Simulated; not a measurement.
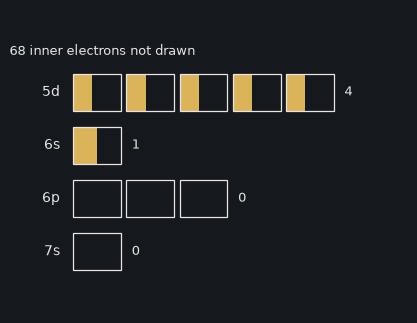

Figure 1. The outer shells as the input fills them: a box for each of the 2l + 1 orbitals, shaded by the share of the shell that is filled, with the electron count at the right.

## W⁺: atomic calculation

System: the W⁺ ion in the configuration [Xe] 4f14 5d4 6s1 (open shells shared over both j by 2j + 1).
Method: Dirac Kohn-Sham, BLYP, spin-unpolarised, spherical densities, finite nucleus (the in-house radial solver).

## Input file
```
Z 74
configuration [Xe] 4f14 5d4 6s1 6p0 7s0
relativity Dirac
functional b88,lyp
spin unpolarised
j_filling average
nucleus finite rms 5.3658 fm
c 137.035999084
```

Energies in input and log are in hartree, lengths in bohr (the nuclear radius in fm).

Hardware: 1 CPU thread, shared host.

## The program's output
```
1s1/2   1   2.0000       -2549.90088713
2s1/2   1   2.0000        -440.05870841
2p1/2   1   2.0000        -420.94402214
2p3/2   1   4.0000        -371.21843786
3s1/2   1   2.0000        -101.54173902
3p1/2   1   2.0000         -93.00405471
3p3/2   1   4.0000         -82.25256352
3d3/2   1   4.0000         -67.83433921
3d5/2   1   6.0000         -65.49587058
4s1/2   1   2.0000         -21.15124956
4p1/2   1   2.0000         -17.60701201
4p3/2   1   4.0000         -15.11375876
4d3/2   1   4.0000          -9.28338949
4d5/2   1   6.0000          -8.82402932
4f5/2   1   6.0000          -1.53086456
4f7/2   1   8.0000          -1.44861639
5s1/2   1   2.0000          -3.16853696
5p1/2   1   2.0000          -2.11865597
5p3/2   1   4.0000          -1.75712887
5d3/2   1   1.6000          -0.44448893
5d5/2   1   2.4000          -0.41604497
6s1/2   1   1.0000          -0.44714281
6p1/2   1   0.0000          -0.27188315
6p3/2   1   0.0000          -0.24311799
7s1/2   1   0.0000          -0.12347474
Etot -16163.959710407678
Ekin 18203.29225585586
Encl -40347.153492680016
Eh 6305.709024374633
Exc -325.8074979581564
err 9.703183271053613e-10
it 17
```

## Orbitals

| orbital | occupation | energy (eV) | ⟨r⟩ (bohr) | outer maximum (bohr) |
| --- | --- | --- | --- | --- |
| 1s | 2 | −69386.3 | 0.01835 | 0.0115 |
| 2s | 2 | −11974.6 | 0.07695 | 0.0659 |
| 2p1/2 | 2 | −11454.5 | 0.06365 | 0.0490 |
| 2p3/2 | 4 | −10101.4 | 0.07160 | 0.0558 |
| 3s | 2 | −2763.1 | 0.2006 | 0.186 |
| 3p1/2 | 2 | −2530.8 | 0.1905 | 0.174 |
| 3p3/2 | 4 | −2238.2 | 0.2053 | 0.188 |
| 3d3/2 | 4 | −1845.9 | 0.1797 | 0.147 |
| 3d5/2 | 6 | −1782.2 | 0.1842 | 0.151 |
| 4s | 2 | −575.555 | 0.4495 | 0.421 |
| 4p1/2 | 2 | −479.111 | 0.4546 | 0.421 |
| 4p3/2 | 4 | −411.266 | 0.4879 | 0.450 |
| 4d3/2 | 4 | −252.614 | 0.5048 | 0.447 |
| 4d5/2 | 6 | −240.114 | 0.5162 | 0.456 |
| 5s | 2 | −86.220 | 1.068 | 0.963 |
| 5p1/2 | 2 | −57.652 | 1.177 | 1.03 |
| 5p3/2 | 4 | −47.814 | 1.282 | 1.12 |
| 4f5/2 | 6 | −41.657 | 0.6031 | 0.426 |
| 4f7/2 | 8 | −39.419 | 0.6128 | 0.431 |
| 6s | 1 | −12.167 | 2.969 | 2.57 |
| 5d3/2 | 1.6 | −12.095 | 1.932 | 1.46 |
| 5d5/2 | 2.4 | −11.321 | 2.006 | 1.51 |
| 6p1/2 | 0 | −7.398 | 3.720 | 3.16 |
| 6p3/2 | 0 | −6.616 | 4.033 | 3.45 |

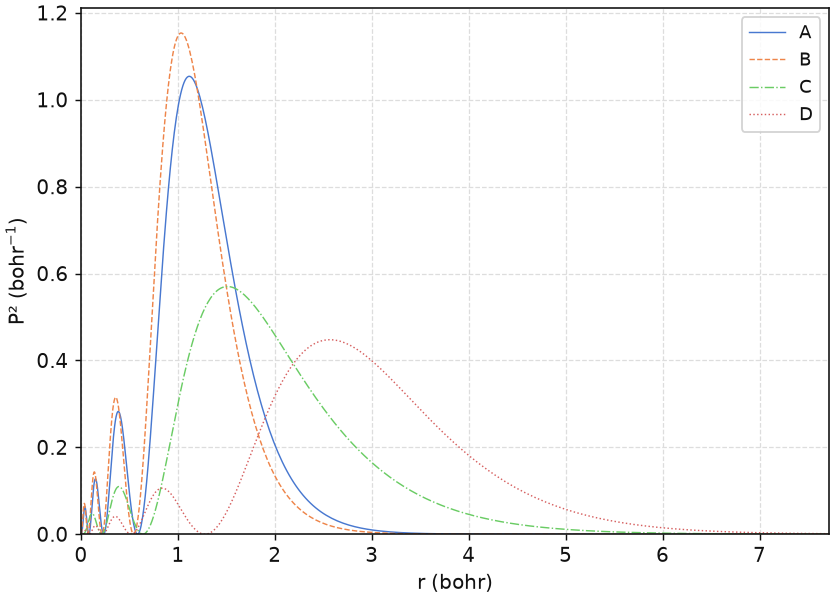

Figure 2. The radial probability densities P² (large components) of 6s, 5d5/2, 5p3/2 and 5p1/2. A is 5p3/2; B is 5p1/2; C is 5d5/2; D is 6s. 5p1/2: outer maximum at 1.03 bohr, ⟨r⟩ = 1.18 bohr, 3 nodes, eigenvalue −57.7 eV; 5p3/2: outer maximum at 1.12 bohr, ⟨r⟩ = 1.28 bohr, 3 nodes, eigenvalue −47.8 eV; 5d5/2: outer maximum at 1.51 bohr, ⟨r⟩ = 2.01 bohr, 2 nodes, eigenvalue −11.3 eV; 6s: outer maximum at 2.57 bohr, ⟨r⟩ = 2.97 bohr, 5 nodes, eigenvalue −12.2 eV. The innermost lobes are too small to be seen at this scale.

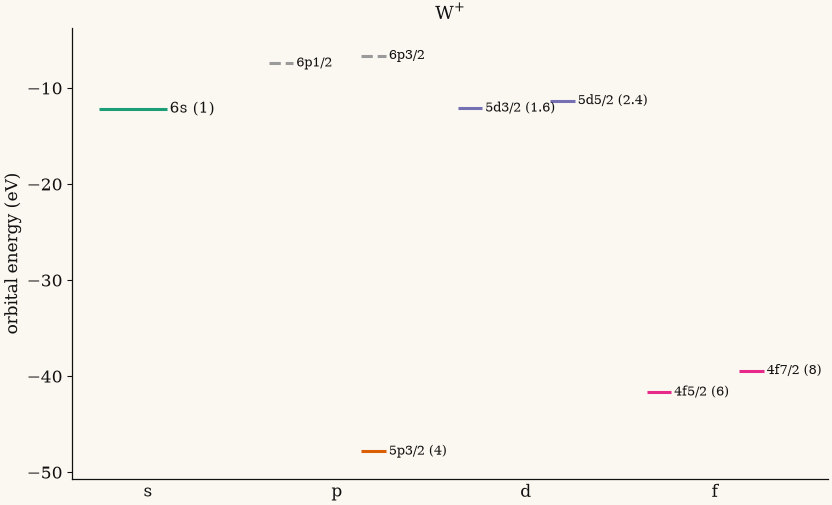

Figure 3. The outer levels are drawn by angular momentum (occupations in brackets, the lower j at the left of each column, empty levels dashed). The highest occupied level is 5d5/2 at −11.3 eV. From the top down the occupied levels run 5d5/2 (−11.3 eV), 5d3/2 (−12.1 eV), 6s (−12.2 eV), 4f7/2 (−39.4 eV), 4f5/2 (−41.7 eV), 5p3/2 (−47.8 eV). The lowest empty level drawn is 6p1/2 at −7.40 eV. Spin-orbit splittings: 6p 0.783 eV, 5d 0.774 eV, 4f 2.24 eV.

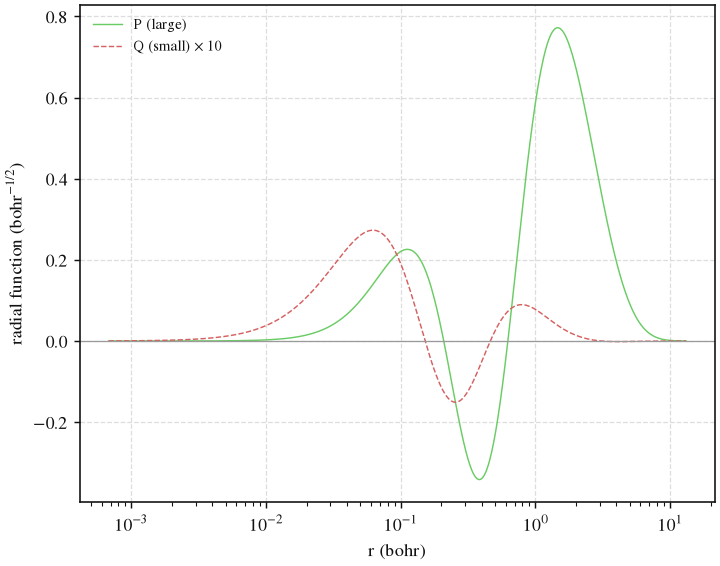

Figure 4. The large and small radial components of the 5d3/2 spinor. The spinor has κ = 2: the large component has l = 2 and 2 radial nodes (r = 0.209 and 0.624 bohr), the small one has l = 1. The small component carries 0.013 % of the norm; ⟨r⟩ = 1.93 bohr and the eigenvalue is −12.1 eV.

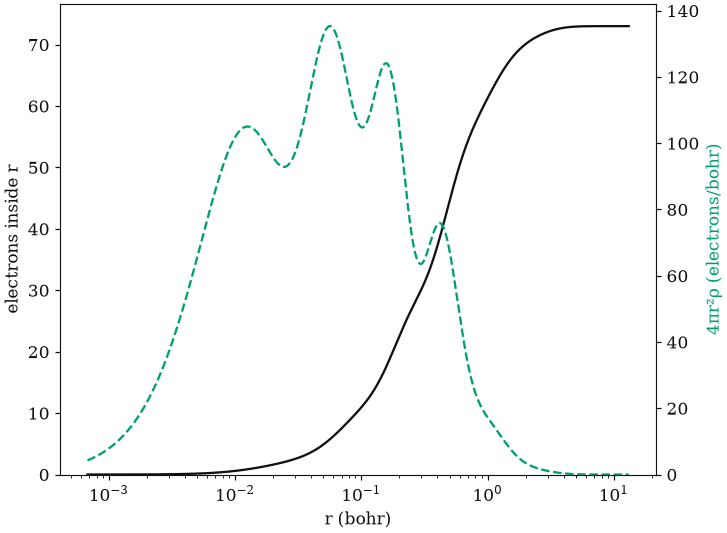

Figure 5. The number of electrons inside radius r (solid) and the radial density 4πr²ρ (dashed). The count levels off at 73 electrons. Half of them lie within 0.391 bohr, 90 % within 1.32 bohr and 99 % within 3.21 bohr. The radial density has minima at 0.0244, 0.101 and 0.296 bohr, where the count stands at 2.0, 11.1 and 30.0; these part the shells that the density resolves.

## Summary

```tsv
quantity	value
outcome	converged
total energy	−16163.9597 hartree
kinetic energy	18203.2923 hartree
electron–nucleus energy	−40347.1535 hartree
Hartree energy	6305.7090 hartree
exchange–correlation energy	−325.807498 hartree
radius at density 0.001 e/bohr³	4.33 bohr
SCF iterations	17
```

The run behind this took 0.26 s on one thread (processor not recorded).
